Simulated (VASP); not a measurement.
# MnSi with PBEsol + D3(BJ) + U: from relaxation to properties, part 2 of 11

What structure and properties does PBEsol + D3(BJ) + U give MnSi, and how near are they to the measured ones? The start is a cell from a database of measured crystal structures.

VASP 6.6.1; PBEsol with D3(BJ), DFT+U (Mn d 5 eV), spin-polarised from a ferromagnetic start; plane waves and PAW (Mn_pv, Si).

So far: Starting point; Relaxing cell and atoms (PBEsol + D3(BJ) + U).

The database entry behind the starting cell differs from later determinations by our own check (0.1 to 0.3 % short, probably kX units), so it need not match the best structure at ambient conditions.

### 2. Relaxing cell and atoms (PBEsol + D3(BJ) + U) (continued)

Parts of OUTCAR (step 2):

```text
ion  position               nearest neighbor table
   1  0.138  0.138  0.138-   5 2.30   6 2.40   7 2.40   8 2.40   7 2.53   8 2.53   6 2.53   3 2.79
                             4 2.79   2 2.79   2 2.79   4 2.79   3 2.79
   2  0.362  0.862  0.638-   6 2.30   5 2.40   7 2.40   8 2.40   7 2.53   8 2.53   5 2.53   1 2.79
                             1 2.79   3 2.79   3 2.79   4 2.79   4 2.79
   3  0.638  0.362  0.862-   7 2.30   6 2.40   5 2.40   8 2.40   8 2.53   6 2.53   5 2.53   1 2.79
                             4 2.79   2 2.79   2 2.79   4 2.79   1 2.79
   4  0.862  0.638  0.362-   8 2.30   6 2.40   7 2.40   5 2.40   6 2.53   5 2.53   7 2.53   1 2.79
                             3 2.79   2 2.79   1 2.79   2 2.79   3 2.79
   5  0.846  0.846  0.846-   1 2.30   2 2.40   3 2.40   4 2.40   3 2.53   4 2.53   2 2.53   6 2.81
                             7 2.81   8 2.81   6 2.81   8 2.81   7 2.81
   6  0.654  0.154  0.346-   2 2.30   1 2.40   3 2.40   4 2.40   3 2.53   4 2.53   1 2.53   8 2.81
                             5 2.81   5 2.81   7 2.81   7 2.81   8 2.81
   7  0.346  0.654  0.154-   3 2.30   2 2.40   1 2.40   4 2.40   4 2.53   2 2.53   1 2.53   8 2.81
                             5 2.81   8 2.81   6 2.81   6 2.81   5 2.81
   8  0.154  0.346  0.654-   4 2.30   2 2.40   3 2.40   1 2.40   2 2.53   1 2.53   3 2.53   7 2.81
                             5 2.81   7 2.81   5 2.81   6 2.81   6 2.81

  LATTYP: Found a simple cubic cell.
 ALAT       =     4.5480000000

 Subroutine GETGRP returns: Found 12 space group operations
 (whereof  3 operations were pure point group operations)

The static configuration has the point symmetry C_3 .
 The point group associated with its full space group is T   .

 Found     11 irreducible k-points:

   k-points           NKPTS =     11   k-points in BZ     NKDIM =     11   number of bands    NBANDS=     56

   dimension x,y,z NGX =    30 NGY =   30 NGZ =   30
   dimension x,y,z NGXF=    60 NGYF=   60 NGZF=   60

   ENCUT  =  400.0 eV  29.40 Ry    5.42 a.u.   7.42  7.42  7.42*2*pi/ulx,y,z

   NELECT =      68.0000    total number of electrons

 k-points in reciprocal lattice and weights: Automatic mesh
   0.00000000  0.00000000  0.00000000       0.008
   0.20000000  0.00000000  0.00000000       0.048
   0.40000000  0.00000000  0.00000000       0.048
   0.20000000  0.20000000  0.00000000       0.096
   0.40000000  0.20000000  0.00000000       0.096
  -0.20000000  0.40000000  0.00000000       0.096
   0.40000000  0.40000000  0.00000000       0.096
   0.20000000  0.20000000  0.20000000       0.064
   0.40000000  0.20000000  0.20000000       0.192
   0.40000000  0.40000000  0.20000000       0.192
   0.40000000  0.40000000  0.40000000       0.064

 Edisp (eV)   -2.44837

atom =   1  type =  1  l = 2

 onsite density matrix

spin component  1

  0.9054 -0.0064 -0.0017 -0.0064  0.0006
 -0.0064  0.9054  0.0003 -0.0064 -0.0018
 -0.0017  0.0003  0.8999  0.0014 -0.0000
 -0.0064 -0.0064  0.0014  0.9054  0.0012
  0.0006 -0.0018 -0.0000  0.0012  0.8999

spin component  2

  0.0845  0.0101 -0.0043  0.0101  0.0055
  0.0101  0.0845 -0.0026  0.0101 -0.0064
 -0.0043 -0.0026  0.1092  0.0069 -0.0000
  0.0101  0.0101  0.0069  0.0845  0.0009
  0.0055 -0.0064 -0.0000  0.0009  0.1092

 occupancies and eigenvectors

  o =  0.0724  v =  0.0000  0.0000  0.0000  0.0000  0.0000  0.7607 -0.5815  0.0797 -0.1792 -0.2114      0.0000  0.0000  0.0000  0.0000  0.0000  0.0000  0.0000  0.0000  0.0000  0.0000
  o =  0.0724  v =  0.0000  0.0000  0.0000  0.0000  0.0000 -0.2323 -0.5427 -0.2114  0.7749 -0.0797      0.0000  0.0000  0.0000  0.0000  0.0000  0.0000  0.0000  0.0000  0.0000  0.0000
  o =  0.1048  v =  0.0000  0.0000  0.0000  0.0000  0.0000  0.5774  0.5774 -0.0000  0.5774  0.0000      0.0000  0.0000  0.0000  0.0000  0.0000  0.0000  0.0000  0.0000  0.0000  0.0000
  o =  0.1112  v =  0.0000  0.0000  0.0000  0.0000  0.0000  0.1217  0.0592 -0.9722 -0.1809  0.0619      0.0000  0.0000  0.0000  0.0000  0.0000  0.0000  0.0000  0.0000  0.0000  0.0000
  o =  0.1112  v =  0.0000  0.0000  0.0000  0.0000  0.0000 -0.1386  0.1747 -0.0619 -0.0361 -0.9722      0.0000  0.0000  0.0000  0.0000  0.0000  0.0000  0.0000  0.0000  0.0000  0.0000
  o =  0.8925  v =  0.5774  0.5774 -0.0000  0.5774 -0.0000  0.0000  0.0000  0.0000  0.0000  0.0000      0.0000  0.0000  0.0000  0.0000  0.0000  0.0000  0.0000  0.0000  0.0000  0.0000
  o =  0.8995  v =  0.1433 -0.0661  0.9418 -0.0772 -0.2866  0.0000  0.0000  0.0000  0.0000  0.0000      0.0000  0.0000  0.0000  0.0000  0.0000  0.0000  0.0000  0.0000  0.0000  0.0000
  o =  0.8995  v = -0.0064  0.1273  0.2866 -0.1209  0.9418  0.0000  0.0000  0.0000  0.0000  0.0000      0.0000  0.0000  0.0000  0.0000  0.0000  0.0000  0.0000  0.0000  0.0000  0.0000
  o =  0.9122  v =  0.0288  0.6812 -0.0644 -0.7101 -0.1634  0.0000  0.0000  0.0000  0.0000  0.0000      0.0000  0.0000  0.0000  0.0000  0.0000  0.0000  0.0000  0.0000  0.0000  0.0000
  o =  0.9122  v = -0.8033  0.4266  0.1634  0.3767 -0.0644  0.0000  0.0000  0.0000  0.0000  0.0000      0.0000  0.0000  0.0000  0.0000  0.0000  0.0000  0.0000  0.0000  0.0000  0.0000

atom =   2  type =  1  l = 2

 onsite density matrix

spin component  1

  0.9054  0.0064 -0.0017  0.0064  0.0006
  0.0064  0.9054 -0.0003 -0.0064  0.0018
 -0.0017 -0.0003  0.8999 -0.0014 -0.0000
  0.0064 -0.0064 -0.0014  0.9054 -0.0012
  0.0006  0.0018 -0.0000 -0.0012  0.8999

spin component  2

  0.0845 -0.0101 -0.0043 -0.0101  0.0055
 -0.0101  0.0845  0.0026  0.0101  0.0064
 -0.0043  0.0026  0.1092 -0.0069  0.0000
 -0.0101  0.0101 -0.0069  0.0845 -0.0009
  0.0055  0.0064  0.0000 -0.0009  0.1092

 occupancies and eigenvectors

  o =  0.0724  v =  0.0000  0.0000  0.0000  0.0000  0.0000  0.7566  0.1657  0.1864  0.5909 -0.1276      0.0000  0.0000  0.0000  0.0000  0.0000  0.0000  0.0000  0.0000  0.0000  0.0000
  o =  0.0724  v =  0.0000  0.0000  0.0000  0.0000  0.0000  0.2455  0.7779 -0.1276 -0.5325 -0.1864      0.0000  0.0000  0.0000  0.0000  0.0000  0.0000  0.0000  0.0000  0.0000  0.0000
  o =  0.1048  v =  0.0000  0.0000  0.0000  0.0000  0.0000  0.5774 -0.5774 -0.0000 -0.5774  0.0000      0.0000  0.0000  0.0000  0.0000  0.0000  0.0000  0.0000  0.0000  0.0000  0.0000
  o =  0.1112  v =  0.0000  0.0000  0.0000  0.0000  0.0000  0.1123 -0.0706 -0.9742  0.1829 -0.0025      0.0000  0.0000  0.0000  0.0000  0.0000  0.0000  0.0000  0.0000  0.0000  0.0000
  o =  0.1112  v =  0.0000  0.0000  0.0000  0.0000  0.0000 -0.1463 -0.1704  0.0025  0.0240 -0.9742      0.0000  0.0000  0.0000  0.0000  0.0000  0.0000  0.0000  0.0000  0.0000  0.0000
[...]
0.0064  0.0064  0.0014  0.9054  0.0012
 -0.0006  0.0018  0.0000  0.0012  0.8999

spin component  2

  0.0845  0.0101  0.0043 -0.0101 -0.0055
  0.0101  0.0845  0.0026 -0.0101  0.0064
  0.0043  0.0026  0.1092  0.0069 -0.0000
 -0.0101 -0.0101  0.0069  0.0845  0.0009
 -0.0055  0.0064 -0.0000  0.0009  0.1092

 occupancies and eigenvectors

  o =  0.0724  v =  0.0000  0.0000  0.0000  0.0000  0.0000 -0.7953  0.4104  0.1346 -0.3849 -0.1814      0.0000  0.0000  0.0000  0.0000  0.0000  0.0000  0.0000  0.0000  0.0000  0.0000
  o =  0.0724  v =  0.0000  0.0000  0.0000  0.0000  0.0000  0.0147  0.6814 -0.1814  0.6961 -0.1346      0.0000  0.0000  0.0000  0.0000  0.0000  0.0000  0.0000  0.0000  0.0000  0.0000
  o =  0.1048  v =  0.0000  0.0000  0.0000  0.0000  0.0000 -0.5774 -0.5774 -0.0000  0.5774  0.0000      0.0000  0.0000  0.0000  0.0000  0.0000  0.0000  0.0000  0.0000  0.0000  0.0000
  o =  0.1112  v =  0.0000  0.0000  0.0000  0.0000  0.0000  0.0967  0.0876  0.9688  0.1844  0.1020      0.0000  0.0000  0.0000  0.0000  0.0000  0.0000  0.0000  0.0000  0.0000  0.0000
  o =  0.1112  v =  0.0000  0.0000  0.0000  0.0000  0.0000 -0.1570  0.1623 -0.1020  0.0052  0.9688      0.0000  0.0000  0.0000  0.0000  0.0000  0.0000  0.0000  0.0000  0.0000  0.0000
  o =  0.8925  v =  0.5774  0.5774 -0.0000 -0.5774  0.0000  0.0000  0.0000  0.0000  0.0000  0.0000      0.0000  0.0000  0.0000  0.0000  0.0000  0.0000  0.0000  0.0000  0.0000  0.0000
  o =  0.8995  v =  0.0419 -0.1397  0.0427 -0.0979  0.9835  0.0000  0.0000  0.0000  0.0000  0.0000      0.0000  0.0000  0.0000  0.0000  0.0000  0.0000  0.0000  0.0000  0.0000  0.0000
  o =  0.8995  v = -0.1372  0.0323  0.9835 -0.1049 -0.0427  0.0000  0.0000  0.0000  0.0000  0.0000      0.0000  0.0000  0.0000  0.0000  0.0000  0.0000  0.0000  0.0000  0.0000  0.0000
  o =  0.9122  v = -0.8038  0.4019 -0.1656 -0.4019  0.0585  0.0000  0.0000  0.0000  0.0000  0.0000      0.0000  0.0000  0.0000  0.0000  0.0000  0.0000  0.0000  0.0000  0.0000  0.0000
  o =  0.9122  v = -0.0000 -0.6961 -0.0585 -0.6961 -0.1656  0.0000  0.0000  0.0000  0.0000  0.0000      0.0000  0.0000  0.0000  0.0000  0.0000  0.0000  0.0000  0.0000  0.0000  0.0000

 average (electrostatic) potential at core
       1 -66.0729       2 -66.0729       3 -66.0729       4 -66.0729       5 -80.5143
       6 -80.5143       7 -80.5143       8 -80.5143

 E-fermi :   8.7840

 spin component 1
 k-point     1 :       0.0000    0.0000    0.0000
  band No.  band energies     occupation
    ...
     38       5.6460      1.00000
     39       5.6460      1.00000
     40       8.7122      0.97889
     41       8.7122      0.97889
     42       8.7122      0.97889
     43       9.5716      0.00000
     44       9.5716      0.00000
     45      10.1472      0.00000
     46      10.1472      0.00000
     47      10.1472      0.00000
    ...

 k-point     2 :       0.2000    0.0000    0.0000
  band No.  band energies     occupation
    ...
     39       7.1858      1.00000
     40       7.5995      1.00000
     41       7.9788      1.00000
     42       8.4666      1.00000
     43       8.7112      0.98030
     44      10.0222      0.00000
     45      10.4678      0.00000
     46      10.5396      0.00000
     47      10.9578      0.00000
     48      12.0110      0.00000
    ...

 k-point     3 :       0.4000    0.0000    0.0000
  band No.  band energies     occupation
    ...
     38       5.6714      1.00000
     39       7.0103      1.00000
     40       7.3482      1.00000
     41       7.3922      1.00000
     42       7.5665      1.00000
     43       9.6743      0.00000
     44      10.5702      0.00000
     45      10.9885      0.00000
     46      10.9912      0.00000
     47      11.4814      0.00000
    ...

 k-point     4 :       0.2000    0.2000    0.0000
  band No.  band energies     occupation
    ...
     38       6.1736      1.00000
     39       7.0229      1.00000
     40       7.5706      1.00000
     41       7.8681      1.00000
     42       8.6231      1.00000
     43       8.8516      0.02796
     44       9.2756      0.00000
     45      10.5349      0.00000
     46      10.8697      0.00000
     47      11.3236      0.00000
    ...

 k-point     5 :       0.4000    0.2000    0.0000
  band No.  band energies     occupation
    ...
     38       5.6316      1.00000
     39       7.0657      1.00000
     40       7.2129      1.00000
     41       8.2309      1.00000
     42       8.7698      0.65610
     43       8.8667      0.00965
     44       9.7826      0.00000
     45      10.2116      0.00000
     46      10.5256      0.00000
     47      10.8463      0.00000
    ...

 k-point     6 :      -0.2000    0.4000    0.0000
  band No.  band energies     occupation
    ...
     38       5.7346      1.00000
     39       6.9944      1.00000
     40       7.3652      1.00000
     41       8.0495      1.00000
     42       8.6750      0.99898
     43       9.3537      0.00000
     44       9.5198      0.00000
     45      10.0760      0.00000
     46      10.4088      0.00000
     47      11.1591      0.00000
    ...

 Edisp (eV)   -2.44898

  Total      -0.01571    -0.01571    -0.01571     0.00000     0.00000     0.00000
  in kB      -0.21052    -0.21052    -0.21052     0.00000     0.00000     0.00000
  external pressure =       -0.21 kB  Pullay stress =        0.00 kB

  energy-cutoff  :      400.00
  volume of cell :      119.56
      direct lattice vectors                 reciprocal lattice vectors
     4.926406900  0.000000000 -0.000000000     0.202987699  0.000000000 -0.000000000
    -0.000000000  4.926406900  0.000000000    -0.000000000  0.202987699 -0.000000000
     0.000000000  0.000000000  4.926406900     0.000000000 -0.000000000  0.202987699

 POSITION                                       TOTAL-FORCE (eV/Angst)
 -----------------------------------------------------------------------------------
      0.72630      0.72630      0.72630         0.001737      0.001737      0.001737
      1.73690      4.20010      3.18951        -0.001737     -0.001737      0.001737
      3.18951      1.73690      4.20010         0.001737     -0.001737     -0.001737
      4.20010      3.18951      1.73690        -0.001737      0.001737     -0.001737
      4.16782      4.16782      4.16782        -0.004099     -0.004099     -0.004099
      3.22179      0.75859      1.70461         0.004099      0.004099     -0.004099
      1.70461      3.22179      0.75859        -0.004099      0.004099      0.004099
      0.75859      1.70461      3.22179         0.004099     -0.004099      0.004099
 -----------------------------------------------------------------------------------
    total drift:                                0.000001     -0.000002      0.000000

  FREE ENERGIE OF THE ION-ELECTRON SYSTEM (eV)
  ---------------------------------------------------
  free  energy   TOTEN  =       -51.5947201974 eV

  energy  without entropy=      -51.5913317110  energy(sigma->0) =      -51.59302595

 reached required accuracy - stopping structural energy minimisation

 total charge
# of ion       s       p       d       tot
------------------------------------------
    1        0.298   6.275   4.965  11.538
    2        0.298   6.275   4.965  11.538
    3        0.298   6.275   4.965  11.538
    4        0.298   6.275   4.965  11.538
    5        0.814   0.804   0.000   1.618
    6        0.814   0.804   0.000   1.618
    7        0.814   0.804   0.000   1.618
    8        0.814   0.804   0.000   1.618
--------------------------------------------------
tot          4.450  28.315  19.861  52.625

 magnetization (x)
# of ion       s       p       d       tot
------------------------------------------
    1        0.015   0.010   4.035   4.060
    2        0.015   0.010   4.035   4.060
    3        0.015   0.010   4.035   4.060
    4        0.015   0.010   4.035   4.060
    5       -0.004  -0.131   0.000  -0.135
    6       -0.004  -0.131   0.000  -0.135
    7       -0.004  -0.131   0.000  -0.135
    8       -0.004  -0.131   0.000  -0.135
--------------------------------------------------
tot          0.043  -0.486  16.141  15.698

[... 6 further parts left out ...]
```

The magnetic state follows from one typed start and may not be the lowest. The k-mesh is coarse for a metal. A U on the itinerant d states of such a compound is hard to justify; it moves the bands at the Fermi level and favours large moments. The PAW data sets were made with PBE, which is usual practice but a small mismatch for other functionals. After so large a change of volume the plane waves of the start cell no longer fit, so the final stress carries a basis-set error. Dispersion corrections of this kind ignore metallic screening and tend to overbind metals. The run keeps the 12 symmetry operations of its start, so it cannot find a distortion of lower symmetry.

Step by step:

| step | energy less that of the first step (eV) | largest force (eV/Å) | pressure (GPa) | volume (Å³) |
| --- | --- | --- | --- | --- |
| 1 | 0.0000 | 0.7251 | 15.29 | 94.07 |
| 2 | -1.0034 | 0.2156 | 3.06 | 110.19 |
| 3 | -1.0625 | 0.1625 | 1.00 | 114.54 |
| 4 | -1.0658 | 0.0964 | -2.20 | 123.59 |
| 5 | -1.0829 | 0.1679 | 0.95 | 117.61 |
| 6 | -1.0903 | 0.1397 | -0.65 | 120.58 |
| 7 | -1.0915 | 0.1510 | -0.12 | 119.66 |
| 8 | -1.0963 | 0.0979 | 0.03 | 119.44 |
| 9 | -1.0989 | 0.0229 | 0.26 | 119.13 |
| 10 | -1.0994 | 0.0181 | -0.09 | 119.67 |
| 11 | -1.0994 | 0.0189 | -0.02 | 119.57 |
| 12 | -1.0994 | 0.0188 | -0.04 | 119.59 |
| 13 | -1.0995 | 0.0071 | -0.02 | 119.56 |

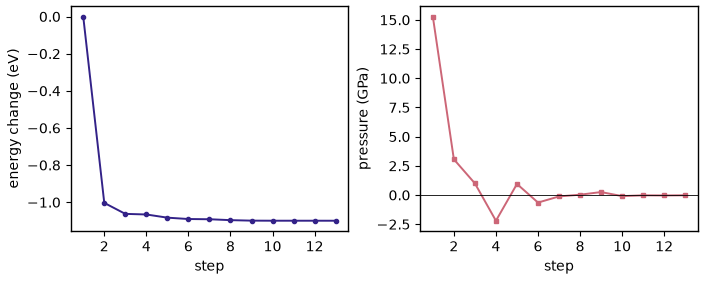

Energy and pressure along the relaxation.

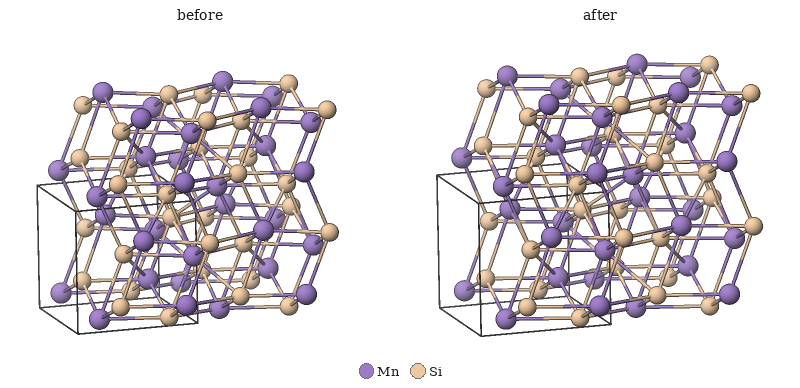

Before and after, at one scale.

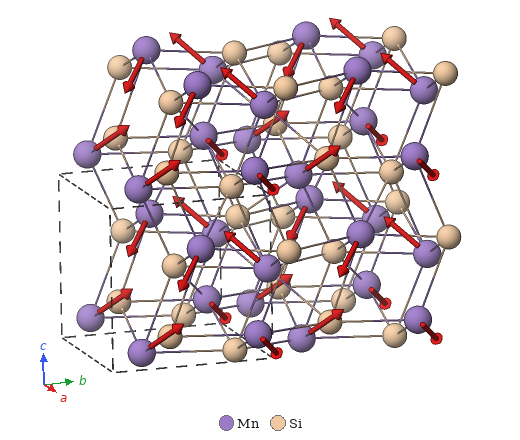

Displacements in the relaxation, exaggerated, measured against the changing cell; the longest in the cell stands for 0.08 Å. 2×2×2 cells are drawn.

| conventional cell, symmetrised | before | after | change |
| --- | --- | --- | --- |
| a (Å) | 4.548 | 4.926 | +8.3 % |
| b (Å) | 4.548 | 4.926 | +8.3 % |
| c (Å) | 4.548 | 4.926 | +8.3 % |
| volume (Å³/atom) | 11.76 | 14.95 | +27.1 % |

The atoms that moved most (Å, as changes of fractional coordinates times the final cell):

| atom | dx | dy | dz | length |
| --- | --- | --- | --- | --- |
| Mn1 | 0.046 | 0.046 | 0.046 | 0.080 |
| Mn2 | -0.046 | -0.046 | 0.046 | 0.080 |
| Mn3 | 0.046 | -0.046 | -0.046 | 0.080 |
| Mn4 | -0.046 | 0.046 | -0.046 | 0.080 |

The relaxed structure:

```xyz
8
Lattice="4.9264 0.0000 0.0000 0.0000 4.9264 0.0000 0.0000 0.0000 4.9264" Properties=species:S:1:pos:R:3 pbc="T T T"
Mn    0.7263    0.7263    0.7263
Mn    1.7369    4.2001    3.1895
Mn    3.1895    1.7369    4.2001
Mn    4.2001    3.1895    1.7369
Si    4.1678    4.1678    4.1678
Si    3.2218    0.7586    1.7046
Si    1.7046    3.2218    0.7586
Si    0.7586    1.7046    3.2218
```

Numbers from this step:

* electrons: 68
* bands: 56
* irreducible k-points: 11
* symmetry operations: 12
* free energy (TOTEN): -51.5947 eV
* energy at zero smearing: -51.5930 eV
* Fermi energy: 8.784 eV
* pressure: -0.02105 GPa
* moment of the cell, from the last line of the log: 15.27 μB
* metallic: yes
* SCF cycles over all ionic steps: 123

Spin moment in the PAW sphere by atom:

| atom | spin moment in the PAW sphere (μB) |
| --- | --- |
| Mn1 | 4.06 |
| Mn2 | 4.06 |
| Mn3 | 4.06 |
| Mn4 | 4.06 |
| Si5 | -0.14 |
| Si6 | -0.14 |
| Si7 | -0.14 |
| Si8 | -0.14 |

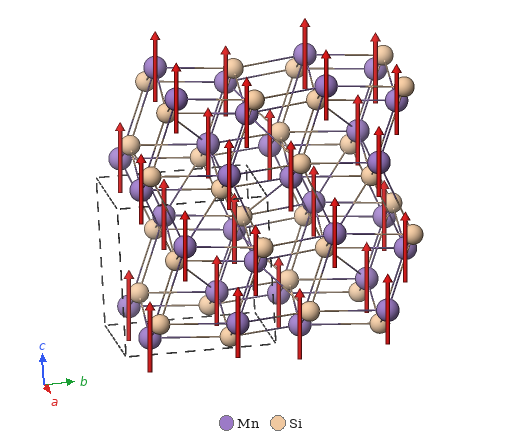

Spin moment in the PAW sphere as arrows, the longest 4.06 μB. Up and down stand for the sign. Arrows give size and sign along the axis of quantisation, drawn up and down the page. 2×2×2 cells are drawn.

It ends with a largest force of 0.007 eV/Å and a pressure of -0.02 GPa. The volume lies +27.1 % from that of the database's start. That is far more than a functional's usual error.

Measured cost of this study's runs, whether or not they are used above (VASP, PBEsol+U+D3(BJ), spin-polarised, MnSi, 8 atoms, cutoff 400 eV), all on 4 MPI ranks of Intel Xeon Platinum 8488C (Sapphire Rapids), shared host:

| run | k-mesh | runs | wall time |
| --- | --- | --- | --- |
| cell relaxation | 5×5×5 | 2 | 59 s to 5.3 min each |
| SCF | 5×5×5 | 8 | 39 to 58 s each |
| SCF and bands | 5×5×5 | 1 | 2.2 min |
| SCF and DOS | 7×7×7 | 1 | 98 s |
| finite displacements | 6×6×6 | 1 | 10 min |
| SCF and optical response | 7×7×7 | 1 | 2 min |

(Continued in part 3 of 11.)

[Lines on the potential files, build, host, timing and source positions are cut from VASP's logs without a mark.]

[Logs are printed without paths, hosts, clocks, repeated set-up lines and the standing remarks that a program may print on its own settings, such as how far it seeks lower states.]

[Hosts, paths, dates, database ids (printed as entryN), source tags and the programs' standing remarks are cut or masked in the printed files.]

[A measured line is paired with the nearest computed mode of its activity, which favours agreement.]

[In band tables of VASP the shares of atoms and orbitals are scaled to a sum of 1 inside the atoms' spheres.]
